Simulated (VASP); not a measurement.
# Lattice of MnAu2 across functionals and dispersion corrections, part 4 of 5

How much does the cell of MnAu2 depend on the functional? The start is a computed cell from the Materials Project.

VASP 6.6.1, plane waves and PAW; the level of theory is named at each step.

Still holding for the runs below: The magnetic order is the lowest of the few collinear ones that converged above; longer or canted patterns were not tried.

So far. Step 6 (The orders side by side): The session goes on in the lowest magnetic state found: ferromagnetic. The next one lies 33.8 meV an atom higher. Step 7 (Relaxation with LDA): It ends with a largest force of 0.005 eV/Å and a pressure of -0.03 GPa. The conventional cell has a = 3.309 and c = 8.494 Å. The largest moment is 3.60 μB.

## Step 8: Relaxation with PBEsol

This step: PBEsol, spin-polarised from a ferromagnetic start; plane waves and PAW (Mn_pv, Au) (VASP 6.6.1).

PBEsol restores the gradient expansion of exchange and is tuned for the cells of solids.

INCAR

```
SYSTEM = MnAu2
PREC = Accurate
ENCUT = 520
EDIFF = 1E-06
NELM = 100
ISMEAR = -1
SIGMA = 0.05
LREAL = .FALSE.
ALGO = Normal
GGA = PS
NBANDS = 28
ISPIN = 2
MAGMOM = 3.75 0.05 0.05
LASPH = .TRUE.
LMAXMIX = 4
LORBIT = 11
LWAVE = .FALSE.
LCHARG = .FALSE.
KPAR = 8
IBRION = 2
NSW = 60
ISIF = 3
EDIFFG = -0.01
```

POSCAR

```
MnAu2
1.0
   -1.6941179184      1.6941179184      4.3776572986
    1.6941179184     -1.6941179184      4.3776572986
    1.6941179184      1.6941179184     -4.3776572986
Mn Au
1 2
Direct
    0.0000000000      0.0000000000      0.0000000000
    0.6603277800      0.6603277800      0.0000000000
    0.3396722200      0.3396722200      0.0000000000
```

KPOINTS

```
Automatic mesh
0
Gamma
9 9 9
0 0 0
```

PAW data sets: Mn_pv and Au (PBE family, release 64).

Started as:

```console
$ mpirun -np 8 vasp_std
```

Output:

```text
[banner, memory and clock lines left out]
running    8 mpi-ranks, on    1 nodes
 distrk:  each k-point on    1 cores,    8 groups
 distr:  one band on    1 cores,    1 groups

 POSCAR found type information on POSCAR MnAu
 POSCAR found :  2 types and       3 ions
 [... a notice as in an earlier step ...]

 [... a notice as in an earlier step ...]

 LDA part: xc-table for (Slater+PW92), standard interpolation
 POSCAR, INCAR and KPOINTS ok, starting setup
 FFT: planning ... GRIDC
 FFT: planning ... GRID_SOFT
 FFT: planning ... GRID
 WAVECAR not read
 entering main loop
       N       E                     dE             d eps       ncg     rms          rms(c)
DAV:   1     0.296444096722E+03    0.29644E+03   -0.18176E+04  8464   0.134E+03
DAV:   2    -0.764189039649E+01   -0.30409E+03   -0.28558E+03  8516   0.357E+02
DAV:   3    -0.192098953391E+02   -0.11568E+02   -0.11365E+02  9340   0.773E+01
DAV:   4    -0.193351815860E+02   -0.12529E+00   -0.12521E+00  9344   0.780E+00
DAV:   5    -0.193374241150E+02   -0.22425E-02   -0.22425E-02  9096   0.106E+00    0.149E+01
DAV:   6    -0.181804748132E+02    0.11569E+01   -0.69761E+00  8972   0.293E+01    0.116E+01
DAV:   7    -0.178341048161E+02    0.34637E+00   -0.19917E+00  9072   0.293E+01    0.822E+00
DAV:   8    -0.177098837309E+02    0.12422E+00   -0.29267E-01  9048   0.586E+00    0.390E+00
DAV:   9    -0.176964015218E+02    0.13482E-01   -0.45849E-02  9860   0.275E+00    0.172E+00
DAV:  10    -0.176967579220E+02   -0.35640E-03   -0.12709E-02  9040   0.104E+00    0.223E-01
DAV:  11    -0.176967342420E+02    0.23680E-04   -0.14975E-03  9108   0.489E-01    0.709E-02
DAV:  12    -0.176967591051E+02   -0.24863E-04   -0.16728E-04  9060   0.895E-02    0.361E-02
DAV:  13    -0.176967606763E+02   -0.15712E-05   -0.85564E-06  9352   0.191E-02    0.135E-02
DAV:  14    -0.176967602030E+02    0.47326E-06   -0.13158E-06  6288   0.870E-03
   1 F= -.17696760E+02 E0= -.17693678E+02  d E =-.176968E+02  mag=     4.0531
 curvature:   0.00 expect dE= 0.000E+00 dE for cont linesearch  0.000E+00
 trial: gam= 0.00000 g(F)=  0.727E-04 g(S)=  0.186E+00 ort = 0.000E+00 (trialstep = 0.100E+01)
 search vector abs. value=  0.186E+00
 bond charge predicted
       N       E                     dE             d eps       ncg     rms          rms(c)
DAV:   1    -0.226538483515E+02   -0.49571E+01   -0.65398E+01  9076   0.762E+01    0.189E+01
DAV:   2    -0.187685308240E+02    0.38853E+01   -0.14662E+01  8892   0.453E+01    0.149E+01
DAV:   3    -0.179936435443E+02    0.77489E+00   -0.42418E+00  9004   0.449E+01    0.862E+00
DAV:   4    -0.176800202158E+02    0.31362E+00   -0.99950E-01  9012   0.106E+01    0.254E+00
DAV:   5    -0.176804629438E+02   -0.44273E-03   -0.65199E-02  9316   0.229E+00    0.122E+00
DAV:   6    -0.176792433106E+02    0.12196E-02   -0.75764E-03  9216   0.643E-01    0.570E-01
DAV:   7    -0.176784294312E+02    0.81388E-03   -0.11777E-03  9512   0.314E-01    0.112E-01
DAV:   8    -0.176785650880E+02   -0.13566E-03   -0.40777E-04  9144   0.146E-01    0.428E-02
DAV:   9    -0.176785681588E+02   -0.30708E-05   -0.10233E-05  9260   0.310E-02    0.244E-02
DAV:  10    -0.176785680843E+02    0.74522E-07   -0.15585E-06  7580   0.978E-03
   2 F= -.17678568E+02 E0= -.17674059E+02  d E =0.181921E-01  mag=     3.8958
[...]
3 F= -.17741572E+02 E0= -.17737808E+02  d E =-.448114E-01  mag=     4.0031
[...]
4 F= -.17741579E+02 E0= -.17737791E+02  d E =-.448185E-01  mag=     4.0017
[...]
5 F= -.17741831E+02 E0= -.17738067E+02  d E =-.252492E-03  mag=     4.0015
 trial-energy change:   -0.000252  1 .order   -0.000253   -0.000441   -0.000065
 step:   1.0500(harm=  1.0500)  dis= 0.00335  next Energy=   -17.741837 (dE=-0.259E-03)
 bond charge predicted
       N       E                     dE             d eps       ncg     rms          rms(c)
DAV:   1    -0.177418401511E+02   -0.89004E-05   -0.33456E-03  8468   0.268E-01    0.194E-02
DAV:   2    -0.177418379535E+02    0.21976E-05   -0.39978E-05  9328   0.511E-02    0.127E-02
DAV:   3    -0.177418365076E+02    0.14458E-05   -0.30007E-06  7764   0.241E-02    0.105E-02
DAV:   4    -0.177418357050E+02    0.80260E-06   -0.13124E-06  5232   0.130E-02
   6 F= -.17741836E+02 E0= -.17738075E+02  d E =-.256990E-03  mag=     4.0015
 curvature:  -0.53 expect dE=-0.122E-04 dE for cont linesearch -0.941E-08
 trial: gam=-0.01368 g(F)=  0.437E-08 g(S)=  0.229E-04 ort =-0.297E-05 (trialstep = 0.926E+00)
 search vector abs. value=  0.230E-04
 reached required accuracy - stopping structural energy minimisation
```

Elapsed: 2.6 min, on 8 MPI ranks of Intel Xeon 6975P-C (Granite Rapids), shared host; peak memory 3.3 GiB; 19 min of CPU time.

From OUTCAR (step 8):

```text
   NELECT =      35.0000    total number of electrons

 E-fermi :   9.1527

 spin component 1
 k-point     1 :       0.0000    0.0000    0.0000
  band No.  band energies     occupation
    ...
     15       6.2140      1.00000
     16       6.6829      1.00000
     17       6.6829      1.00000
     18       7.1407      1.00000
     19       7.5253      1.00000
     20      11.4437      0.00000
     21      11.7284      0.00000
     22      18.5158      0.00000
     23      18.5158      0.00000
     24      18.8190      0.00000
    ...

 k-point     2 :       0.1111   -0.0000    0.0000
  band No.  band energies     occupation
    ...
     15       6.2445      1.00000
     16       6.6662      1.00000
     17       7.1114      1.00000
     18       7.1156      1.00000
     19       7.6729      1.00000
     20      10.9759      0.00000
     21      12.6747      0.00000
     22      16.0613      0.00000
     23      17.3496      0.00000
     24      18.0803      0.00000
    ...

  Total        0.0203327      0.0203327      0.0243744      0.0000000      0.0000000     -0.0000000
  in kB        0.6784043      0.6784043      0.8132591      0.0000000      0.0000000     -0.0000000
  external PRESSURE =       0.7233559 kB  Pullay stress =       0.0000000 kB

 POSITION                                       TOTAL-FORCE (eV/Angst)
 -----------------------------------------------------------------------------------
      1.66838      1.66838     -4.31286         0.000000      0.000000     -0.000000
      0.00000      0.00000      5.69975         0.000000      0.000000     -0.000213
      0.00000      0.00000      2.92597        -0.000000     -0.000000      0.000213
 -----------------------------------------------------------------------------------
    total drift:                               -0.000000     -0.000000     -0.000000

  FREE ENERGIE OF THE ION-ELECTRON SYSTEM (eV)
  ---------------------------------------------------
  free  energy   TOTEN  =       -17.7418357050 eV

  energy  without entropy=      -17.7343149079  energy(sigma->0) =      -17.73807531

 magnetization (x)
# of ion       s       p       d       tot
------------------------------------------
    1        0.025   0.017   3.761   3.802
    2       -0.033  -0.024   0.100   0.043
    3       -0.033  -0.024   0.100   0.043
--------------------------------------------------
tot         -0.042  -0.031   3.961   3.887

[... 8 parts as in an earlier step ...]

[... 15 further parts left out ...]
```

CONTCAR:

```
MnAu2
   1.00000000000000
    -1.6683822264109778    1.6683822264109778    4.3128584522943907
     1.6683822264109778   -1.6683822264109778    4.3128584522943907
     1.6683822264109778    1.6683822264109778   -4.3128584522943907
  Mn              Au
     1     2
Direct
     0.0000000000000000    0.0000000000000000    1.0000000000000000
     0.6607852337970134    0.6607852337970134    0.0000000000000000
     0.3392147662029866    0.3392147662029866    0.0000000000000000
```

The PAW data sets were made with PBE, which is usual practice but a small mismatch for other functionals.

The steps of the relaxation:

| step | energy less that of the first step (eV) | largest force (eV/Å) | pressure (GPa) | volume (Å³) |
| --- | --- | --- | --- | --- |
| 1 | 0.0000 | 0.0275 | -6.25 | 50.26 |
| 2 | 0.0182 | 0.1164 | 8.79 | 45.65 |
| 3 | -0.0448 | 0.0647 | -0.07 | 48.07 |
| 4 | -0.0448 | 0.0656 | 0.09 | 48.03 |
| 5 | -0.0451 | 0.0101 | 0.03 | 48.02 |
| 6 | -0.0451 | 0.0002 | 0.07 | 48.02 |

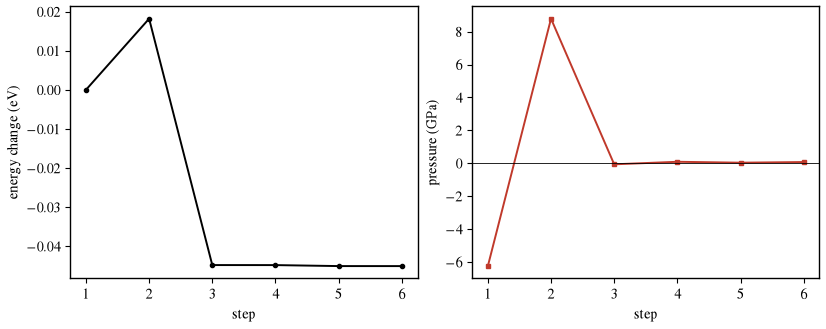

Energy and pressure along the relaxation.

| conventional cell, symmetrised | before | after | change |
| --- | --- | --- | --- |
| a (Å) | 3.388 | 3.337 | -1.5 % |
| b (Å) | 3.388 | 3.337 | -1.5 % |
| c (Å) | 8.755 | 8.626 | -1.5 % |
| volume (Å³/atom) | 16.75 | 16.01 | -4.5 % |

The relaxed structure:

```cif
data_structure
_symmetry_space_group_name_H-M 'P 1'
_symmetry_Int_Tables_number 1
_cell_length_a 4.9161
_cell_length_b 4.9161
_cell_length_c 4.9161
_cell_angle_alpha 140.323
_cell_angle_beta 140.323
_cell_angle_gamma 57.364
_cell_volume 48.02
loop_
_atom_site_label
_atom_site_type_symbol
_atom_site_fract_x
_atom_site_fract_y
_atom_site_fract_z
_atom_site_occupancy
Mn1 Mn 0.00000 0.00000 0.00000 1
Au2 Au 0.66079 0.66079 0.00000 1
Au3 Au 0.33921 0.33921 0.00000 1
```

Numbers from this step:

- free energy (TOTEN): -17.74 eV
- energy at zero smearing: -17.74 eV
- Fermi energy: 9.153 eV
- pressure: 0.07234 GPa
- moment of the cell, from the last line of the log: 4.002 μB
- SCF cycles over all ionic steps: 49

Spin moment in the PAW sphere by atom:

| atom | spin moment in the PAW sphere (μB) |
| --- | --- |
| Mn1 | 3.80 |
| Au2 | 0.04 |
| Au3 | 0.04 |

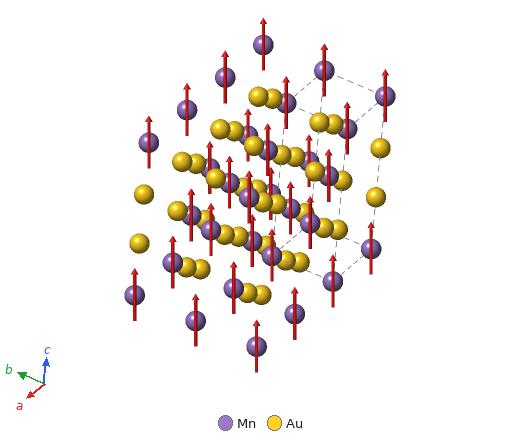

Spin moment in the PAW sphere as arrows, the longest 3.80 μB. Up and down stand for the sign. Arrows give size and sign along the axis of quantisation, drawn up and down the page. 3×2×1 conventional cells are drawn. Some periodic images of atoms are drawn too.

It ends at 16.01 Å³/atom, -4.5 % from the start, with 0.07 GPa left. The conventional cell has a = 3.337 and c = 8.626 Å. The largest moment is 3.80 μB.

## Step 9: Relaxation with r2SCAN

This step: r2SCAN, spin-polarised from a ferromagnetic start; plane waves and PAW (Mn_pv, Au) (VASP 6.6.1).

r2SCAN adds the kinetic-energy density, costs more than a GGA and is run with LASPH.

INCAR, as its differences from that of step 8:

```diff
@@ -9,3 +9,4 @@
 ALGO = Normal
-GGA = PS
+METAGGA = R2SCAN
+LASPH = .TRUE.
 NBANDS = 28
@@ -13,3 +14,2 @@
 MAGMOM = 3.75 0.05 0.05
-LASPH = .TRUE.
 LMAXMIX = 4
```

POSCAR is that of step 8.

KPOINTS is that of step 8.

Started as:

```console
$ mpirun -np 8 vasp_std
```

Output:

```text
[banner, memory and clock lines left out]
running    8 mpi-ranks, on    1 nodes
[...]
[... a notice as in an earlier step ...]

 [... a notice as in an earlier step ...]

 LDA part: xc-table for (None), standard interpolation
 POSCAR, INCAR and KPOINTS ok, starting setup
[...]
entering main loop
       N       E                     dE             d eps       ncg     rms          rms(c)
DAV:   1     0.199206859815E+03    0.19921E+03   -0.18634E+04  8464   0.137E+03
DAV:   2    -0.115552405346E+03   -0.31476E+03   -0.29563E+03  8516   0.369E+02
DAV:   3    -0.127709771917E+03   -0.12157E+02   -0.11957E+02  9332   0.807E+01
DAV:   4    -0.127851112446E+03   -0.14134E+00   -0.14125E+00  9364   0.836E+00
[...]
DAV:  15    -0.116936939634E+03    0.37143E-05   -0.14379E-06  6760   0.112E-02    0.433E-03
DAV:  16    -0.116936937660E+03    0.19748E-05   -0.51136E-07  4940   0.539E-03    0.143E-03
DAV:  17    -0.116936937175E+03    0.48479E-06   -0.99599E-08  4500   0.252E-03
   1 F= -.11693694E+03 E0= -.11693370E+03  d E =-.116937E+03  mag=     4.1623
[... from here on, the cycles between the ionic steps are left out ...]
   2 F= -.11693712E+03 E0= -.11693394E+03  d E =-.180078E-03  mag=     4.1599
   3 F= -.11693712E+03 E0= -.11693393E+03  d E =-.180607E-03  mag=     4.1602
   4 F= -.11693711E+03 E0= -.11693392E+03  d E =-.176144E-03  mag=     4.1604
   5 F= -.11693720E+03 E0= -.11693400E+03  d E =-.844439E-04  mag=     4.1617
   6 F= -.11693722E+03 E0= -.11693400E+03  d E =-.102185E-03  mag=     4.1633
[...]
reached required accuracy - stopping structural energy minimisation
```

It took 8.1 min on 8 MPI ranks; peak memory 3.4 GiB.

Parts of OUTCAR (step 9):

```text
  Total       -0.0025610     -0.0025610      0.0017137      0.0000000      0.0000000      0.0000000
  in kB       -0.0817147     -0.0817147      0.0546818      0.0000000      0.0000000      0.0000000
  external PRESSURE =      -0.0362492 kB  Pullay stress =       0.0000000 kB

 POSITION                                       TOTAL-FORCE (eV/Angst)
 -----------------------------------------------------------------------------------
      0.00000      0.00000      0.00000        -0.000000     -0.000000      0.000000
      0.00000      0.00000      5.76121        -0.000000     -0.000000      0.001731
      0.00000      0.00000      2.95905         0.000000      0.000000     -0.001731
 -----------------------------------------------------------------------------------
    total drift:                               -0.000000     -0.000000      0.000000

  FREE ENERGIE OF THE ION-ELECTRON SYSTEM (eV)
  ---------------------------------------------------
  free  energy   TOTEN  =      -116.9372155041 eV

  energy  without entropy=     -116.9307899404  energy(sigma->0) =     -116.93400272

 magnetization (x)
# of ion       s       p       d       tot
------------------------------------------
    1        0.031   0.019   4.055   4.105
    2       -0.043  -0.039   0.083   0.001
    3       -0.043  -0.039   0.083   0.001
--------------------------------------------------
tot         -0.055  -0.059   4.221   4.107

[... 2 parts as in an earlier step ...]

[... 2 further parts left out ...]
[key lines of the parts left out:]
E-fermi :   8.6661
```

SCAN-type functionals tend to overstate the moments of itinerant magnets.

The steps of the relaxation:

| step | energy less that of the first step (eV) | largest force (eV/Å) | pressure (GPa) | volume (Å³) |
| --- | --- | --- | --- | --- |
| 1 | 0.0000 | 0.0153 | -0.18 | 50.26 |
| 2 | -0.0002 | 0.0163 | 0.22 | 50.12 |
| 3 | -0.0002 | 0.0162 | 0.16 | 50.13 |
| 4 | -0.0002 | 0.0162 | 0.12 | 50.15 |
| 5 | -0.0003 | 0.0099 | 0.06 | 50.18 |
| 6 | -0.0003 | 0.0017 | 0.00 | 50.21 |

| conventional cell, symmetrised | before | after | change |
| --- | --- | --- | --- |
| a (Å) | 3.388 | 3.394 | +0.2 % |
| b (Å) | 3.388 | 3.394 | +0.2 % |
| c (Å) | 8.755 | 8.720 | -0.4 % |
| volume (Å³/atom) | 16.75 | 16.74 | -0.1 % |

The relaxed structure:

```
Mn Au
1.0
    -1.69679    1.69679    4.36013
     1.69679   -1.69679    4.36013
     1.69679    1.69679   -4.36013
Mn Au
1 2
Direct
  0.00000 0.00000 0.00000
  0.66067 0.66067 0.00000
  0.33933 0.33933 0.00000
```

It ends at 16.74 Å³/atom, -0.1 % from the start, with 0.00 GPa left. The conventional cell has a = 3.394 and c = 8.720 Å. The largest moment is 4.11 μB.

## Step 10: Relaxation with r2SCAN + rVV10

This step: r2SCAN with rVV10, spin-polarised from a ferromagnetic start; plane waves and PAW (Mn_pv, Au) (VASP 6.6.1).

LUSE_VDW switches on a nonlocal correlation term for dispersion.

INCAR, as its differences from that of step 9:

```diff
@@ -10,2 +10,6 @@
 METAGGA = R2SCAN
+LUSE_VDW = .TRUE.
+IVDW_NL = 2
+BPARAM = 11.95
+CPARAM = 0.0093
 LASPH = .TRUE.
```

POSCAR is that of step 9.

KPOINTS is that of step 9.

Started as:

```console
$ mpirun -np 8 vasp_std
```

Output:

```text
[banner, memory and clock lines left out]
running    8 mpi-ranks, on    1 nodes
[...]
[... a notice as in an earlier step ...]

|                                                                             |
|               ----> ADVICE to this user running VASP <----                  |
|                                                                             |
|     You have switched on vdW-DFT.                                           |
|     This routine was written and supplied by Jiri Klimes. We recommend      |
|     that you carefully read and cite the following publications:            |
|       J. Klimes, D.R. Bowler, A. Michelides                                 |
|          J. Phys.: Cond Matt. 22 022201 (2010)                              |
|       J. Klimes, D.R. Bowler, A. Michelides                                 |
|          Phys. Rev. B. 83, 195131 (2011)                                    |
|     and references therein.                                                 |
[...]
Total rVV10 correction in eV:      0.7644730    39.1492050
Total rVV10 correction in eV:      0.7644730    39.1492050
Total rVV10 correction in eV:      0.7644726    39.1492050
Total rVV10 correction in eV:      0.7644726    39.1492050
Total rVV10 correction in eV:      0.7644726    39.1492050
Total rVV10 correction in eV:      0.7644726    39.1492050
Total rVV10 correction in eV:      0.7644726    39.1492050
Total rVV10 correction in eV:      0.7644726    39.1492050
Total rVV10 correction in eV:      0.7644726    39.1492050
Total rVV10 correction in eV:      0.7644726    39.1492050
   1 F= -.11617189E+03 E0= -.11616870E+03  d E =-.116172E+03  mag=     4.1613
[... from here on, the cycles between the ionic steps are left out ...]
   2 F= -.11617161E+03 E0= -.11616887E+03  d E =0.282326E-03  mag=     4.1319
   3 F= -.11617633E+03 E0= -.11617339E+03  d E =-.444010E-02  mag=     4.1458
   4 F= -.11617633E+03 E0= -.11617337E+03  d E =-.443520E-02  mag=     4.1466
   5 F= -.11617632E+03 E0= -.11617336E+03  d E =-.442668E-02  mag=     4.1469
   6 F= -.11617636E+03 E0= -.11617339E+03  d E =-.386999E-04  mag=     4.1467
 trial-energy change:   -0.000039  1 .order   -0.000044   -0.000070   -0.000017
 step:   1.1778(harm=  1.1778)  dis= 0.00157  next Energy=  -116.176367 (dE=-0.463E-04)
 reached required accuracy - stopping structural energy minimisation
```

It took 12 min on 8 MPI ranks; peak memory 5.2 GiB.

From OUTCAR (step 10):

```text
  Total       -0.0036560     -0.0036560     -0.0113455      0.0000000     -0.0000000      0.0000000
  in kB       -0.1181286     -0.1181286     -0.3665853      0.0000000     -0.0000000      0.0000000
  external PRESSURE =      -0.2009475 kB  Pullay stress =       0.0000000 kB

 POSITION                                       TOTAL-FORCE (eV/Angst)
 -----------------------------------------------------------------------------------
      1.68680      1.68680      4.35685         0.000000      0.000000      0.000000
      0.00000      0.00000      5.75554        -0.000000     -0.000000      0.007501
      1.68680      1.68680     -1.39869         0.000000      0.000000     -0.007501
 -----------------------------------------------------------------------------------
    total drift:                               -0.000000     -0.000000      0.000000

  FREE ENERGIE OF THE ION-ELECTRON SYSTEM (eV)
  ---------------------------------------------------
  free  energy   TOTEN  =      -116.1763594436 eV

  energy  without entropy=     -116.1704282332  energy(sigma->0) =     -116.17339384

 magnetization (x)
# of ion       s       p       d       tot
------------------------------------------
    1        0.031   0.019   4.037   4.087
    2       -0.043  -0.040   0.085   0.002
    3       -0.043  -0.040   0.085   0.002
--------------------------------------------------
tot         -0.055  -0.061   4.208   4.092

[... 2 parts as in an earlier step ...]

[... 2 further parts left out ...]
[key lines of the parts left out:]
E-fermi :   8.8173
```

Relaxation path:

| step | energy less that of the first step (eV) | largest force (eV/Å) | pressure (GPa) | volume (Å³) |
| --- | --- | --- | --- | --- |
| 1 | 0.0000 | 0.0203 | -1.88 | 50.26 |
| 2 | 0.0003 | 0.0360 | 2.26 | 48.84 |
| 3 | -0.0044 | 0.0286 | 0.12 | 49.54 |
| 4 | -0.0044 | 0.0280 | 0.01 | 49.58 |
| 5 | -0.0044 | 0.0279 | -0.03 | 49.59 |
| 6 | -0.0045 | 0.0075 | -0.02 | 49.59 |

| conventional cell, symmetrised | before | after | change |
| --- | --- | --- | --- |
| a (Å) | 3.388 | 3.374 | -0.4 % |
| b (Å) | 3.388 | 3.374 | -0.4 % |
| c (Å) | 8.755 | 8.714 | -0.5 % |
| volume (Å³/atom) | 16.75 | 16.53 | -1.3 % |

Final coordinates:

```xyz
3
Lattice="-1.6868 1.6868 4.3569 1.6868 -1.6868 4.3569 1.6868 1.6868 -4.3569" Properties=species:S:1:pos:R:3 pbc="T T T"
Mn    0.0000    0.0000    0.0000
Au    0.0000    0.0000    5.7555
Au    0.0000    0.0000    2.9582
```

It ends at 16.53 Å³/atom, -1.3 % from the start, with -0.02 GPa left. The conventional cell has a = 3.374 and c = 8.714 Å. The largest moment is 4.09 μB. Against plain r2SCAN, the dispersion term moves a by -0.6 % and c by -0.1 %.

[end of part 4 of 5]

[Lines on the potential files, build, host, timing and source positions are cut from VASP's logs without a mark.]

[Logs are printed without paths, hosts, clocks, repeated set-up lines and the standing remarks that a program may print on its own settings, such as how far it seeks lower states.]

[Hosts, paths, dates, database ids (printed as entryN), source tags and the programs' standing remarks are cut or masked in the printed files.]

[A measured line is paired with the nearest computed mode of its activity, which favours agreement.]

[In band tables of VASP the shares of atoms and orbitals are scaled to a sum of 1 inside the atoms' spheres.]
